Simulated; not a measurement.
# Zr_Al (+1) in a 54-atom cell of AlN (F-43m), part 2 of 2

Wanted: the geometry of Zr_Al at charge +1 in AlN (F-43m), and the states that it brings. We take a cell of 54 host atoms with 1 Al taken out and 1 Zr put in.

Plane-wave PAW DFT, r2SCAN; relaxation and single points of a defect supercell at fixed charge in a uniform background.

So far: The structure; Geometry, r2SCAN.

**3. Single point**

Level of this step: plane-wave PAW DFT, r2SCAN; single point of a charged defect supercell on the structure relaxed with r2SCAN; PAW set soft_1.

Defect states can disperse in a cell of this size, so the energy is taken again at a 2×2×2 shifted mesh, on the relaxed structure. This run also reports how far each state near the gap is spread.

The sampling is now a 2×2×2 shifted mesh.

The input, qp1.point/input.yaml:

```yaml
crystal:
  checkpoint: "../qp1.relax.run"
  host: checkpoint
total_charge: 1
basis:
  ecutwfc: 500
  xc_grid: 2
hamiltonian:
  xc: r2scan
  pseudopotentials: { kind: paw, paw: { folder: soft_1 } }
kpoints:
  mp_grid: { grid: [2, 2, 2], shift: [0.5, 0.5, 0.5] }
scf:
  occupations: { method: fermi_dirac, width: 0.01 }
  max_iter: 80
output:
  forces: true
  eigenvalues: true
  charged_corrections:
    epsilon: 4.64
    static_epsilon: 8.51
    defect_position: [0.333333, 0.666667, 0.666667]
  eigenstates: { localisation: true }
  populations: true
  band_densities: [{ bands: [v1, v1] }, { bands: [c1, c1] }]
  write_density: true
  write_potential: true
  volumetric_format: npy
checkpoint:
  read: "../qp1.relax.run"
  write: "../qp1.point.run"
  compress: false
  write_wavefunctions: false
  write_every: 100000
```

Launch:

```bash
dft run input.yaml --threads 4 --pin off --max-ram 7536MiB --backend cpu --events-out ev --progress --plain --runs-dir out
```

Numbers of over 12 decimals in the logs are rounded to 6 here.

What it wrote:

```text
[...]
crystal.checkpoint: the structure is that of <dir>, a `relax` run, at its step 6: its result, under r2scan at a charge of 1 e; 54 atoms read, 0 with a starting moment; crystal.structure_sha256 for this input is
[...]
Crystal: 54 atoms, lattice volume = 563.102 Å³
Basis set: ecut = 500 eV, 14331 PW (Γ), exchange–correlation on 144×144×144 points (8 copies of the dense FFT grid, shifted against one another)
Bands: 166, of which v1, the nominal top of the filled ones, is band 112 counted from 1 (111 counted from 0)
Symmetry: 1 space group operations
[...]
k-points: 4 of 8 (time reversal used)
[...]
SCF iter   7: F=-28730.919806 eV  HF=-28730.919806 eV  |F-HF|=3.00e-9  |Δ(HF+E_count)|=   2.89e-8  Δρ=1.85e-6  dr2=1.46e-8  dr2_τ=2.14e-9  ethr=4.46e-11  ⟨swp⟩=12.5  Hψ=4207  notcnv=0
SCF 1 converged in 7 iterations: F = -28730.919806 eV  dr2 = 1.46e-8
[...]
SCF converged after 7 iterations
Free energy (F): -28730.919806 eV
[...]
Internal energy: -28730.919806 eV  (E = F + TS)
E sigma→0 (E₀):  -28730.919806 eV
Fermi energy:    9.106043 eV
[...]
--- Forces (eV/Å), atoms counted from 1 ---
  atom   1  Al     0.04151280     0.04509470     0.04613808
  atom   2  N     -0.04440105    -0.04339479    -0.04298347
  [... 2 atoms left out ...]
  atom   5  Al     0.04033391     0.02666085     0.00044782
  [... 7 atoms left out ...]
  atom  13  Al     0.04016945     0.00161287     0.02815308
  [... 4 atoms left out ...]
  atom  18  N     -0.09902578    -0.06798163    -0.06654922
  [... 4 atoms left out ...]
  atom  23  Al     0.05126430     0.01941020     0.05007436
  [... 6 atoms left out ...]
  atom  30  N     -0.06993850    -0.09790776    -0.06972296
  atom  31  Al     0.04995743     0.05101055     0.01781216
  [... 2 atoms left out ...]
  atom  34  N     -0.06146773    -0.06241725    -0.10311623
  atom  35  Zr     0.16834102     0.16641164     0.17054806
  atom  36  N     -0.07118614    -0.07190900    -0.07075673
  [... 16 atoms left out ...]
  atom  53  Al     0.02108048     0.05037880     0.04985298
  [... 1 atom left out ...]
  max |Σ_I F_I| component: 5.46e-3 eV/Å
--- Charged-cell corrections in eV (Makov–Payne, q = +1.000 e, ε = 4.640 of the electrons, 8.510 with the ions) ---
[...]
E_corr1          = +0.542727  (monopole, q²α_M/2εL)
  F Makov-Payne    = n/a  (the rows are of the electrons' constant alone; dft place-levels tells what screens the charge)
[...]
--- Band table (eV) ---
[...]
[... further k-points left out ...]
--- Löwdin populations: 54 sites ---
  site symbol       q [e]
     0     Al      1.8789
     1      N      6.0386
  [... 2 atoms left out ...]
     4     Al      1.8897
  [... 7 atoms left out ...]
    12     Al      1.8896
  [... 4 atoms left out ...]
    17      N      5.9267
  [... 4 atoms left out ...]
    22     Al      1.8888
  [... 6 atoms left out ...]
    29      N      5.9267
    30     Al      1.8888
  [... 2 atoms left out ...]
    33      N      5.9270
    34     Zr     10.7163
    35      N      5.9298
  [... 16 atoms left out ...]
    52     Al      1.8888
  [... 1 atom left out ...]
  spilling = 0.007544 (of n_electrons = 224.000000)
--- Band densities, each state counted as filled ---
  window                                       electrons  max residual (eV)  cut levels
  bands: [v1, v1]                               2.000000             3.3e-9           1
  bands: [c1, c1]                               2.000000             1.8e-4           0
```

Run time: 43 s. Hardware: 4 threads of Arm Neoverse V2, shared host; peak memory 2.5 GiB; 2.6 min of CPU time.

Under r2SCAN at a 2×2×2 shifted mesh the largest force component on this structure is 0.17 eV/Å, so it isn't at rest in these settings.

From eigenstates.tsv, first k-point; energies on the run's zero. The participation number counts the atoms that a state is spread over, of 54; bands count from 0.

| spin | band | energy (eV) | occupation | participation | largest share on | share |
| --- | --- | --- | --- | --- | --- | --- |
| both | 106 | 6.694 | 2.00 | 26.0 | N12 | 0.09 |
| both | 107 | 6.699 | 2.00 | 29.0 | N6 | 0.05 |
| both | 108 | 6.806 | 2.00 | 33.1 | N24 | 0.05 |
| both | 109 | 6.807 | 2.00 | 33.1 | N32 | 0.06 |
| both | 110 | 7.016 | 2.00 | 27.8 | N2 | 0.06 |
| both | 111 | 7.016 | 2.00 | 27.8 | N40 | 0.06 |
| both | 112 | 11.805 | 0.00 | 19.6 | Zr35 | 0.18 |
| both | 113 | 11.807 | 0.00 | 10.2 | Zr35 | 0.29 |
| both | 114 | 11.807 | 0.00 | 10.2 | Zr35 | 0.29 |
| both | 115 | 12.220 | 0.00 | 5.8 | Zr35 | 0.39 |
| both | 116 | 12.220 | 0.00 | 5.8 | Zr35 | 0.40 |

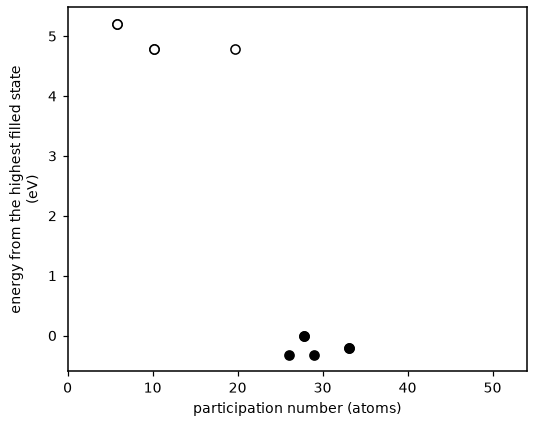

States next to the filling edge at the first k-point: energy against spread. Filled marks are occupied, open marks empty.

Under r2SCAN at the first k-point of a 2×2×2 shifted mesh, the highest filled state is spread over 28 of 54 atoms, and the lowest empty one, 4.79 eV above it, is spread over 20 of 54 atoms.

Löwdin populations of the atoms near the centre, and their excess over far atoms of the same element, which can also hold differences between inequivalent host sites (the log counts sites from 0):

| atom | distance from the centre (Å) | electrons | excess |
| --- | --- | --- | --- |
| Zr35 | 0.02 | 10.716 | - |
| N36 | 2.02 | 5.930 | -0.114 |
| N18 | 2.03 | 5.927 | -0.117 |
| N30 | 2.03 | 5.927 | -0.117 |
| N34 | 2.04 | 5.927 | -0.116 |
| Al31 | 3.13 | 1.889 | 0.012 |
| Al23 | 3.13 | 1.889 | 0.013 |
| Al53 | 3.13 | 1.889 | 0.012 |

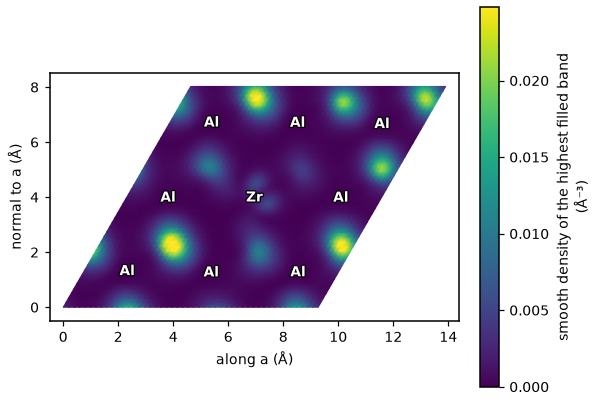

Smooth density of the highest filled band in the ac plane at fractional y = 0.667, through the centre, with atoms of Al and Zr within 0.45 Å of it.

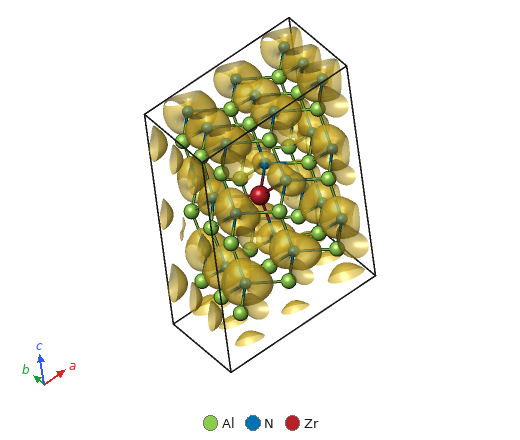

Surface of smooth density of the highest filled band = 0.0069 Å⁻³, which holds about 70 % of the integral of its size.

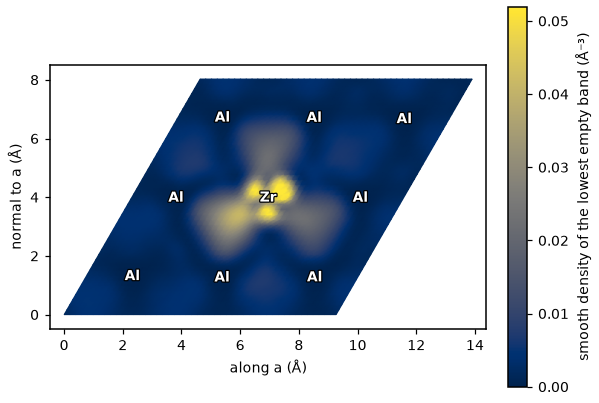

Smooth density of the lowest empty band in the ac plane at fractional y = 0.667, through the centre, with atoms of Al and Zr within 0.45 Å of it.

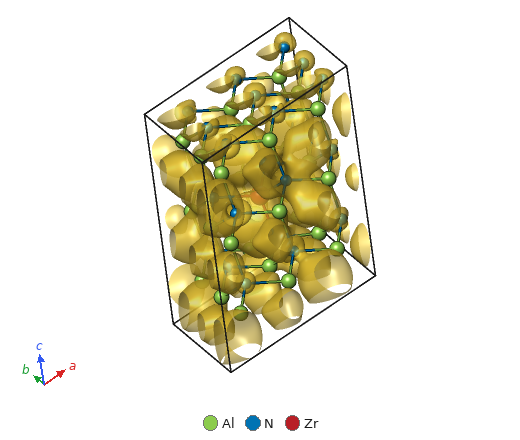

Surface of smooth density of the lowest empty band = 0.0036 Å⁻³, which holds about 70 % of the integral of its size.

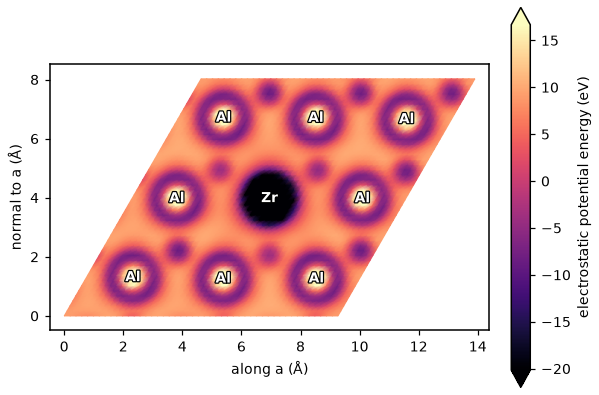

Electrostatic potential energy in the ac plane at fractional y = 0.667, through the centre, with atoms of Al and Zr within 0.45 Å of it. With pseudopotentials it is smooth inside the atoms' cores, unlike the true potential.

From the caveats of place-levels on the r2SCAN run of this state at a 2×2×2 shifted mesh, each cut to its opening words:

- charge +1: it parts from the run at its places by a charge that spreads by about 2 Å along one vector (1.3 Å or more is wide), by its potential at epsilon 4.64, taken for [...]

**4. What came out**

```json
{"charge": "+1", "total moment": "none, the run has no spin polarisation", "energy gained in the first finished relaxation of this state as set up": "2.69 eV, from the randomly displaced start", "largest displacement from the ideal sites": "0.14 Å", "neighbours of Zr35": "N 2.03, N 2.03, N 2.03, N 2.04, Al 3.13, Al 3.13, Al 3.13, Al 3.14, Al 3.14, Al 3.14, Al 3.14, Al 3.14, Al 3.14, Al 3.15 Å", "move of Zr35 off its site": "0.02 Å", "highest filled state at the first k-point": "spread over 28 of 54 atoms", "lowest empty state at the first k-point": "4.79 eV above it, spread over 20 of 54 atoms"}
```

**Reading.** At charge +1 the cell relaxes by 2.69 eV from its start (a figure that depends in part on that start) in its first finished relaxation; after the last one (r2SCAN) atoms stand up to 0.14 Å from the ideal sites; at the first k-point the highest filled state is spread over 28 of 54 atoms and the lowest empty one lies 4.79 eV above it. place-levels (r2SCAN) holds charge +1 at 0 μB, and puts (+1/0) at 3.81 eV above the valence top, with a gap of 3.92 eV. The energy fell by 2.687 eV from the randomly displaced start; against the sites as typed, N34 ends farthest off, by 0.14 Å, once the mean shift is taken out. Against a neutral run at the same places, place-levels reads the difference in charge as wide (2.00 Å where it is widest against the cell, wide from 1.31 Å); the carrier so read can be that of either run. Keep in mind: r2SCAN makes the gap too small and tends to spread out bound carriers; force components of up to 0.17 eV/Å remain in a run at the final settings.

[Logs are printed without paths, hosts, clocks, repeated set-up lines and the standing remarks that a program may print on its own settings, such as how far it seeks lower states.]

[Hosts, paths, dates, database ids (printed as entryN), source tags and the programs' standing remarks are cut or masked in the printed files.]

[A defect's name tells the site on which it was built; relaxed atoms can leave that site.]

[For some hosts the program warned that the k-mesh of the response run may be too coarse for force constants and the static dielectric constant; such warnings are not shown here.]
